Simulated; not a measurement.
# HfSiO4 (I4_1/amd): relaxation for a chemical potential

Wanted: HfSiO4 (I4_1/amd) at rest, in the settings of the defect cells.

Method: plane-wave PAW DFT, PBEsol; relaxation of a reference phase for chemical potentials; PAW set soft_1.

**What experiment says.**

For HfSiO4, zircon-type tetragonal (literature hafnon), “The physical and mechanical properties of hafnium orthosilicate: experiments and first-principles calculations” (2020, arxiv:2003.07546) quotes earlier work: lattice constant a (a of conventional tetragonal cell) 6.5725 Å; lattice constant c (c of conventional tetragonal cell) 5.9632 Å.

## 1. Set-up

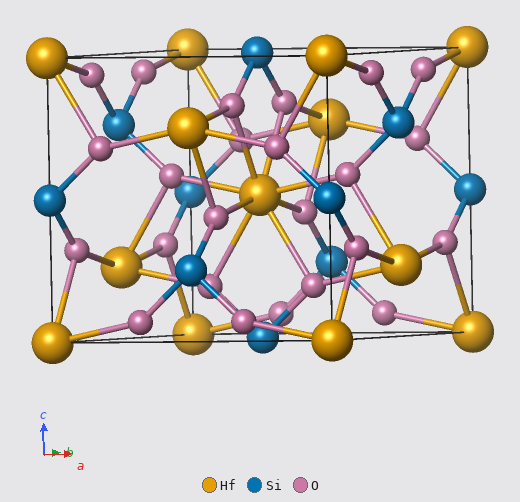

The starting structure, seen slightly off an axis (hafnium orange, silicon blue, oxygen pink). This picture shows the conventional cell, with its axes. Some periodic images of atoms are drawn too.

## 2. Reference phase

Cell and atoms are relaxed together, until forces and stress fall under their thresholds.

pbesol/input.yaml

```yaml
crystal:
  lattice:
    - [-3.2767017, 3.2767017, 2.982247]
    - [3.2767017, -3.2767017, 2.982247]
    - [3.2767017, 3.2767017, -2.982247]
  atoms:
    - { symbol: Hf, position: [0.0, 0.0, 0.0] }
    - { symbol: Hf, position: [0.75, 0.25, 0.5] }
    - { symbol: Si, position: [0.25, 0.75, 0.5] }
    - { symbol: Si, position: [0.5, 0.5, 0.0] }
    - { symbol: O, position: [0.13408755, 0.31920077, 0.81488678] }
    - { symbol: O, position: [0.06920077, 0.75431399, 0.68511322] }
    - { symbol: O, position: [0.06920077, 0.38408755, 0.31488678] }
    - { symbol: O, position: [0.50431399, 0.31920077, 0.18511322] }
    - { symbol: O, position: [0.68079923, 0.49568601, 0.81488678] }
    - { symbol: O, position: [0.61591245, 0.93079923, 0.68511322] }
    - { symbol: O, position: [0.24568601, 0.93079923, 0.31488678] }
    - { symbol: O, position: [0.68079923, 0.86591245, 0.18511322] }
basis:
  ecutwfc: 420
  xc_grid: 2
hamiltonian:
  xc: pbesol
  pseudopotentials: { kind: paw, paw: { folder: soft_1 }, xc_functional: pbe }
kpoints:
  mp_grid: { grid: [6, 6, 6] }
scf:
  occupations: { method: fermi_dirac, width: 0.01 }
  max_iter: 150
output:
  forces: true
  stress: true
relax:
  f_tol: 0.01
  max_steps: 60
  cell: {}
checkpoint:
  write: "../pbesol.run"
  compress: false
  write_wavefunctions: false
  write_every: 100000
```

Command:

```sh
> dft run input.yaml --threads 4 --pin off --max-ram 6594MiB --backend cpu --events-out ev --progress --plain --runs-dir out
```

Numbers of over 12 decimals in the logs are rounded to 6 here.

The log of the run:

```text
[... repeated set-up lines and file paths are left out, and long positions are rounded to six places ...]
Engine: dft, x86_64-unknown-linux-gnu
Pseudopotentials: kind: paw
Pseudopotential: Hf, paw, valence charge 26, recommended cutoff 420 eV (normal), soft_1/Hf.paw
Pseudopotential: Si, paw, valence charge 4, recommended cutoff 420 eV (normal), soft_1/Si.paw
Pseudopotential: O, paw, valence charge 6, recommended cutoff 420 eV (normal), soft_1/O.paw
Functional definition: PBEsol
  exchange = pbesol_x
  correlation = pbesol_c
Crystal: 12 atoms, lattice volume = 128.079 Å³
Basis set: ecut = 420 eV, 2497 PW (Γ), exchange–correlation on 80×80×80 points (8 copies of the dense FFT grid, shifted against one another)
Bands: 66, of which v1, the nominal top of the filled ones, is band 54 counted from 1 (53 counted from 0)
Symmetry: 16 space group operations
Space group: I41/amd (ITA 141), of the structure as read, at distance tolerance 5.0e-5 Å
k-points: 30 of 216
Non-local potential: Hf, projectors of the file, l = 0: 3, l = 1: 2, l = 2: 2, l = 3: 3
Non-local potential: Si, projectors of the file, l = 0: 2, l = 1: 2, l = 2: 1
Non-local potential: O, projectors of the file, l = 0: 2, l = 1: 2, l = 2: 1
PAW form: soft (Blöchl's): semilocal exchange-correlation on the pseudo side does not see the compensation charge
PAW frozen core: Hf, regenerated for the run's functional, and the local potential with it (the file was generated under x = pbe(κ = 0.804, μ = 0.219515), c = pbe(β = 0.066725))
PAW frozen core: Si, regenerated for the run's functional, and the local potential with it (the file was generated under x = pbe(κ = 0.804, μ = 0.219515), c = pbe(β = 0.066725))
PAW frozen core: O, regenerated for the run's functional, and the local potential with it (the file was generated under x = pbe(κ = 0.804, μ = 0.219515), c = pbe(β = 0.066725))
PAW one-centre angular grid: Hf, 590 points (default); XC on 64 Gauss nodes
PAW one-centre angular grid: Si, 110 points (default); XC on 64 Gauss nodes
PAW one-centre angular grid: O, 110 points (default); XC on 64 Gauss nodes
Initial density: superposition of atomic densities (chi_scale 0.1, normalization cell, long waves kept (reshape's long-wave potential 0.03 eV rms))
Initial wavefunctions: pseudopotential atomic-orbital guess
Functional: x = pbesol(κ = 0.804, μ = 0.123457), c = pbesol(β = 0.046)
SCF iter   1: F=—  HF=-36953.746269 eV  |F-HF|=—  |Δ(HF+E_count)|=         —  Δρ=1.12e-1  dr2=2.47e1  ethr=3.10e-3  ⟨swp⟩=6.0  Hψ=7328  notcnv=0  defer=33
preconditioner: auto → Resta (q_TF=auto, 2.652 Å⁻¹)  ε∞=4.9  [insulator: Δε(μ)=3.240 eV  Ē_g=15.959 eV  σ=0.010 eV  W_gap=1.00  n_scr=42 (ndim 8)  ℏωp=31.5 eV  f_vac=0.000  D(μ)=0.00/eV (n_scr^D=0)  ε∞_Penn≈4.9]
SCF iter   2: F=—  HF=-36948.026095 eV  |F-HF|=—  |Δ(HF+E_count)|=    5.72e0  Δρ=5.42e-2  dr2=6.43e0  ethr=3.10e-3  ⟨swp⟩=3.0  Hψ=4304  notcnv=0  defer=158
SCF iter   3: F=—  HF=-36946.269600 eV  |F-HF|=—  |Δ(HF+E_count)|=    1.76e0  Δρ=1.80e-2  dr2=6.81e-1  ethr=3.10e-3  ⟨swp⟩=3.3  Hψ=3575  notcnv=0  defer=155
SCF iter   4: F=—  HF=-36945.803879 eV  |F-HF|=—  |Δ(HF+E_count)|=   4.66e-1  Δρ=1.11e-2  dr2=1.23e-1  ethr=6.30e-4  ⟨swp⟩=3.9  Hψ=4221  notcnv=0  defer=138
SCF iter   5: F=—  HF=-36945.824328 eV  |F-HF|=—  |Δ(HF+E_count)|=   2.04e-2  Δρ=3.18e-3  dr2=1.04e-2  ethr=1.14e-4  ⟨swp⟩=3.3  Hψ=4029  notcnv=0  defer=135
SCF iter   6: F=—  HF=-36945.824956 eV  |F-HF|=—  |Δ(HF+E_count)|=   6.28e-4  Δρ=1.01e-3  dr2=1.02e-3  ethr=9.64e-6  ⟨swp⟩=3.1  Hψ=3886  notcnv=0  defer=120
SCF iter   7: F=—  HF=-36945.825251 eV  |F-HF|=—  |Δ(HF+E_count)|=   2.95e-4  Δρ=3.30e-4  dr2=1.68e-4  ethr=9.41e-7  ⟨swp⟩=2.0  Hψ=3427  notcnv=0  defer=120
SCF iter   8: F=—  HF=-36945.825305 eV  |F-HF|=—  |Δ(HF+E_count)|=   5.41e-5  Δρ=5.36e-5  dr2=4.39e-6  ethr=1.56e-7  ⟨swp⟩=2.0  Hψ=3480  notcnv=0  defer=120
SCF iter   9: F=—  HF=-36945.825297 eV  |F-HF|=—  |Δ(HF+E_count)|=   8.16e-6  Δρ=1.19e-5  dr2=2.21e-7  ethr=4.06e-9  ⟨swp⟩=2.0  Hψ=3561  notcnv=0  defer=120
SCF iter  10: F=-36945.825297 eV  HF=-36945.825297 eV  |F-HF|=5.78e-9  |Δ(HF+E_count)|=   1.79e-7  Δρ=2.11e-6  dr2=6.66e-9  ethr=9.26e-11  ⟨swp⟩=4.8  Hψ=7215  notcnv=0
SCF 1 converged in 10 iterations: F = -36945.825297 eV  dr2 = 6.66e-9
  greatest PAW one-centre occupation: 0.999 electrons in one spin orbital (limit 2), on the Hf atom at site 1 (counted from 0), in its partial waves of l = 0
relax step   1: F+E_penalty+E_count = -36945.82529741 eV  Δ(F+E_penalty+E_count) = +0.000e0 eV  max|allowed force component| = 1.505e-1 eV/Å  Δτ_max = 0.0000 Å  P = +2.344 GPa  Ω = 128.079 Å³  (10 SCF iters, dr2 threshold 1.00e-7 eV, accepted)
[... the SCF cycles and remarks between the steps are left out from here to the last step ...]
relax step   2: F+E_penalty+E_count = -36945.83180069 eV  Δ(F+E_penalty+E_count) = -6.503e-3 eV  max|allowed force component| = 1.195e-1 eV/Å  Δτ_max = 0.0016 Å  P = +0.655 GPa  Ω = 128.970 Å³  energy of the carried Pulay correction = -2.841e-3 eV  (6 SCF iters, dr2 threshold 1.20e-6 eV, accepted)
relax step   3: F+E_penalty+E_count = -36945.83334822 eV  Δ(F+E_penalty+E_count) = -1.548e-3 eV  max|allowed force component| = 2.567e-2 eV/Å  Δτ_max = 0.0035 Å  P = +0.077 GPa  Ω = 129.210 Å³  energy of the carried Pulay correction = -3.603e-3 eV  (5 SCF iters, dr2 threshold 1.20e-6 eV, accepted)
relax step   4: F+E_penalty+E_count = -36945.83339086 eV  Δ(F+E_penalty+E_count) = -4.265e-5 eV  max|allowed force component| = 1.456e-2 eV/Å  Δτ_max = 0.0009 Å  P = -0.064 GPa  Ω = 129.288 Å³  energy of the carried Pulay correction = -3.852e-3 eV  (4 SCF iters, dr2 threshold 3.05e-7 eV, accepted)
relax step   5: F+E_penalty+E_count = -36945.83350673 eV  Δ(F+E_penalty+E_count) = -1.159e-4 eV  max|allowed force component| = 9.530e-3 eV/Å  Δτ_max = 0.0018 Å  P = +0.007 GPa  Ω = 129.282 Å³  energy of the carried Pulay correction = -3.833e-3 eV  (5 SCF iters, dr2 threshold 2.91e-8 eV, accepted)
relax step   6: F+E_penalty+E_count = -36945.83357049 eV  Δ(F+E_penalty+E_count) = -6.376e-5 eV  max|allowed force component| = 1.056e-4 eV/Å  Δτ_max = 0.0003 Å  P = -0.000 GPa  Ω = 129.270 Å³  energy of the carried Pulay correction = -3.792e-3 eV  (5 SCF iters, dr2 threshold 1.73e-8 eV, accepted)
relax step   7: F+E_penalty+E_count = -36945.83772440 eV  Δ(F+E_penalty+E_count) = -4.154e-3 eV  max|allowed force component| = 1.843e-4 eV/Å  Δτ_max = 0.0000 Å  P = +0.059 GPa  Ω = 129.270 Å³  stress off target by 7.78e-2 GPa  SCF on the basis re-selected at this cell (its energy is not comparable with the rows above)  (6 SCF iters)
relax step   8: F+E_penalty+E_count = -36945.83761891 eV  Δ(F+E_penalty+E_count) = +1.055e-4 eV  max|allowed force component| = 2.008e-5 eV/Å  Δτ_max = 0.0001 Å  P = +0.001 GPa  Ω = 129.305 Å³  energy of the carried Pulay correction = -1.159e-4 eV  (5 SCF iters, dr2 threshold 1.51e-8 eV, accepted)
iter 1 solved again at ethr=3.57e-7 eV; its pass at ethr=3.10e-3 eV (dr2=3.86e-4 eV) is discarded
SCF iter   1: F=—  HF=-36945.837770 eV  |F-HF|=—  |Δ(HF+E_count)|=         —  Δρ=7.45e-6  dr2=1.26e-8  ethr=3.57e-7  ⟨swp⟩=3.6  Hψ=13552  notcnv=0
eigensolver tolerance schedule: the retry pair's looser diagonalisation over-reported the residual by 30620.67 of it (diagonalisation noise at an unbounded share of the residual, at the tolerance the schedule requests for it); [...]
SCF iter   2: F=—  HF=-36945.837756 eV  |F-HF|=—  |Δ(HF+E_count)|=   1.35e-5  Δρ=3.66e-6  dr2=3.33e-9  ethr=1.17e-11  ⟨swp⟩=3.7  Hψ=5574  notcnv=0
SCF iter   3: F=—  HF=-36945.837757 eV  |F-HF|=—  |Δ(HF+E_count)|=   4.79e-8  Δρ=2.07e-6  dr2=1.09e-9  ethr=3.08e-12  ⟨swp⟩=3.0  Hψ=4019  notcnv=0
SCF iter   4: F=—  HF=-36945.837757 eV  |F-HF|=—  |Δ(HF+E_count)|=   2.12e-8  Δρ=7.28e-7  dr2=2.52e-10  ethr=1.01e-12  ⟨swp⟩=2.0  Hψ=3108  notcnv=0
SCF iter   5: F=-36945.837757 eV  HF=-36945.837757 eV  |F-HF|=2.18e-11  |Δ(HF+E_count)|=   1.96e-9  Δρ=2.00e-7  dr2=5.51e-11  ethr=1.00e-12  ⟨swp⟩=4.5  Hψ=7037  notcnv=0
SCF 9 converged in 5 iterations: F = -36945.837757 eV  dr2 = 5.51e-11
relax step   9: F+E_penalty+E_count = -36945.83775653 eV  Δ(F+E_penalty+E_count) = -1.376e-4 eV  max|allowed force component| = 3.372e-5 eV/Å  Δτ_max = 0.0000 Å  P = +0.002 GPa  Ω = 129.305 Å³  stress off target by 2.84e-3 GPa  SCF on the basis re-selected at this cell (its energy is not comparable with the rows above)  (5 SCF iters)
basis re-selected at this cell: Δ(F+E_penalty+E_count) = -1.376e-4 eV, ΔP = +0.001 GPa vs the last step (what re-selecting the basis moved, of the pressure what is left beyond the Pulay correction that the steps carried, after the strain that the cell walked [...]
SCF converged after 5 iterations
Free energy (F): -36945.837757 eV
Harris-Foulkes:  -36945.837757 eV  (|F-HF|=2.18e-11)
Internal energy: -36945.837757 eV  (E = F + TS)
E sigma→0 (E₀):  -36945.837757 eV
Fermi energy:    11.931051 eV
--- Per-component energies (eV) ---
  E_band       = -289.791841
  E_kinetic    = 2257.217070
  E_local      = -18497.113757  (includes V_loc(G=0)·N_el)
  E_nonlocal   = 608.671665
  E_hartree    = 8580.268023
  E_xc         = -1208.962243
  E_vxc        = -1333.974015  (∫ρ·V_xc dr)
  E_paw        = -17412.640109  (= ΣΔE_a)
  E_vpaw       = -485.135815  (= ΣTr[D̂ρ^β])
  E_aug_tail   = 0.006563  (compensation charges beyond the density's cutoff)
  E_ewald      = -11276.132505
  E_core_change = 2.847537  (= ΣΔE_core)
  E_smearing   = -0.000000  (= −TS)
  E_closure    = -0.000000  (closes the sum)
  Σ components = -36945.837757   (vs F -36945.837757, Δ=0.00e0)
--- Forces (eV/Å), atoms counted from 1 ---
  atom   1  Hf     0.00000000     0.00000000     0.00000000
  atom   2  Hf     0.00000000     0.00000000     0.00000000
  atom   3  Si     0.00000000     0.00000000     0.00000000
  atom   4  Si     0.00000000    -0.00000000     0.00000000
  atom   5  O      0.00000000     0.00002040    -0.00003372
  atom   6  O     -0.00002040     0.00000000    -0.00003372
  atom   7  O      0.00002040     0.00000000    -0.00003372
  atom   8  O      0.00000000    -0.00002040    -0.00003372
  atom   9  O      0.00002040     0.00000000     0.00003372
  atom  10  O      0.00000000    -0.00002040     0.00003372
  atom  11  O     -0.00000000     0.00002040     0.00003372
  atom  12  O     -0.00002040     0.00000000     0.00003372
  max |Σ_I F_I| component: 6.99e-18 eV/Å
--- Stress (GPa, compression-positive) ---
        0.002836       0.000000       0.000000
        0.000000       0.002836       0.000000
       -0.000000      -0.000000       0.001162
  P = ⅓ Tr σ = 0.0023 GPa (0.023 kbar)
--- Relaxed structure (7 steps of the walk, 7 accepted, 2 SCFs on fresh bases) ---
  F+E_penalty+E_count = -36945.83775653 eV   max|allowed force component| = 3.372e-5 eV/Å   (the final SCF, on the basis selected at the relaxed cell)
  cell:  # Å, volume = 129.3052 Å³
    - [-3.291673, 3.291673, 2.983477]
    - [3.291673, -3.291673, 2.983477]
    - [3.291673, 3.291673, -2.983477]
  atoms:
    - { symbol: Hf, position: [0, 0, 0] }
    - { symbol: Hf, position: [0.750000, 0.25, 0.5] }
    - { symbol: Si, position: [0.25, 0.750000, 0.5] }
    - { symbol: Si, position: [0.500000, 0.500000, 0] }
    - { symbol: O, position: [0.133314, 0.318098, 0.815215] }
    - { symbol: O, position: [0.068098, 0.752883, 0.684785] }
    - { symbol: O, position: [0.068098, 0.383314, 0.315215] }
    - { symbol: O, position: [0.502883, 0.318098, 0.184785] }
    - { symbol: O, position: [0.681902, 0.497117, 0.815215] }
    - { symbol: O, position: [0.616686, 0.931902, 0.684785] }
    - { symbol: O, position: [0.247117, 0.931902, 0.315215] }
    - { symbol: O, position: [0.681902, 0.866686, 0.184785] }
```

It took 24 s on 4 threads of AMD EPYC 9R14 (Zen 4), shared host; peak memory 0.78 GiB; 88 s of CPU time.

Relaxation path:

| step | energy less that of the first step (eV) | largest force component (eV/Å) | pressure (GPa) | volume (Å³) |
| --- | --- | --- | --- | --- |
| 1 | 0.0000 | 0.1505 | 2.34 | 128.08 |
| 2 | -0.0065 | 0.1195 | 0.66 | 128.97 |
| 3 | -0.0081 | 0.0257 | 0.08 | 129.21 |
| 4 | -0.0081 | 0.0146 | -0.06 | 129.29 |
| 5 | -0.0082 | 0.0095 | 0.01 | 129.28 |
| 6 | -0.0083 | 0.0001 | 0.00 | 129.27 |
| 7 | -0.0124 | 0.0002 | 0.06 | 129.27 |
| 8 | -0.0123 | 0.0000 | 0.00 | 129.31 |
| 9* | -0.0125 | 0.0000 | 0.00 | 129.31 |

Relaxation steps marked * repeat the geometry before them on a plane-wave basis chosen anew for their cell, so energy and pressure can jump there. The log counts 2 steps on a newly chosen plane-wave basis, not all of them marked here; energy and pressure can jump at such steps.

Forces are held to the 16 operations that the run works with; a distortion that breaks them can't arise in this run.

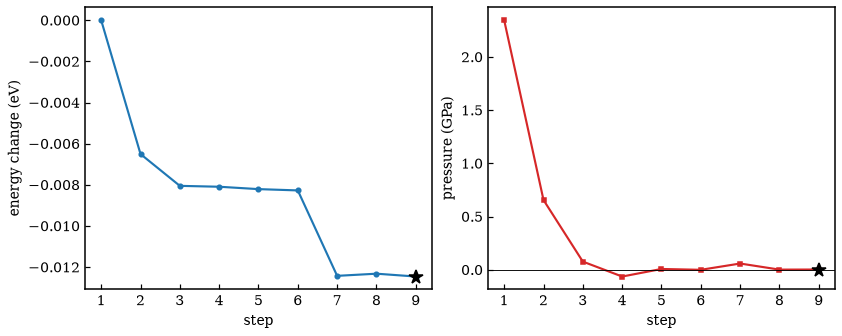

Energy and pressure along the relaxation. Stars mark steps on a basis chosen anew.

| conventional cell, symmetrised | before | after | change |
| --- | --- | --- | --- |
| a (Å) | 6.553 | 6.583 | +0.5 % |
| b (Å) | 6.553 | 6.583 | +0.5 % |
| c (Å) | 5.964 | 5.967 | +0.0 % |
| volume (Å³/atom) | 10.67 | 10.78 | +1.0 % |

The relaxed structure:

```xyz
12
Lattice="-3.2917 3.2917 2.9835 3.2917 -3.2917 2.9835 3.2917 3.2917 -2.9835" Properties=species:S:1:pos:R:3 pbc="T T T"
Hf    0.0000    0.0000    0.0000
Hf    0.0000    3.2917    1.4917
Si    3.2917    0.0000    1.4917
Si    0.0000    0.0000    2.9835
O     3.2917    2.0752   -1.0854
O     4.5082    0.0000    0.4063
O     2.0752    0.0000    0.4063
O     0.0000    1.2165    1.8981
O     2.0752    3.2917    1.0854
O     3.2917    1.2165    2.5771
O     3.2917   -1.2165    2.5771
O     1.2165    0.0000    4.0689
```

This step gave:

- energy per atom on the program's zero: -3078.8198 eV

The relaxation ends with a largest force component of 3.4e-5 eV/Å and a pressure of 0.00 GPa.

## 3. Outcome

| Item | Value |
| --- | --- |
| formation energy from Hf (hcp), Si (diamond) and O (O2 molecule) | -3.243 eV/atom |
| volume per atom, start and end | 10.67 and 10.78 Å³ |
| cell vectors at the end, lengths | 5.529, 5.529, 5.529 Å |

**Reading.** The cell grew by 1.0 % in volume. First to last step the energy falls by 0.012 eV, across changes of basis; the largest move, 0.007 Å, is that of O12 and 7 other atoms alike. The energy per atom is on the program's own zero and has a meaning only in differences between runs alike.

Computed beside measured:

| quantity | measured | PBEsol |
| --- | --- | --- |
| lattice constant a (Å) | 6.5725 | 6.583 (+0.2 %) |
| lattice constant c (Å) | 5.9632 | 5.967 (+0.1 %) |

Measured values from arxiv:2003.07546 (2020).

How well it matches: The lattice constant a is off by +0.2 %: good agreement. The lattice constant c is off by +0.1 %: good agreement. The grades are ours: good and fair within 0.7 and 1.5 % for the lattice constant a and 0.8 and 2 % for the lattice constant c. For lattice constants the calculation has a static lattice, without zero-point motion or thermal expansion.

[Logs are printed without paths, hosts, clocks, repeated set-up lines and the standing remarks that a program may print on its own settings, such as how far it seeks lower states.]

[Elemental Th, Pa, Ac and Ra were run at their measured lattice, without relaxation.]

[Hosts, paths, dates, database ids (printed as entryN), source tags and the programs' standing remarks are cut or masked in the printed files.]
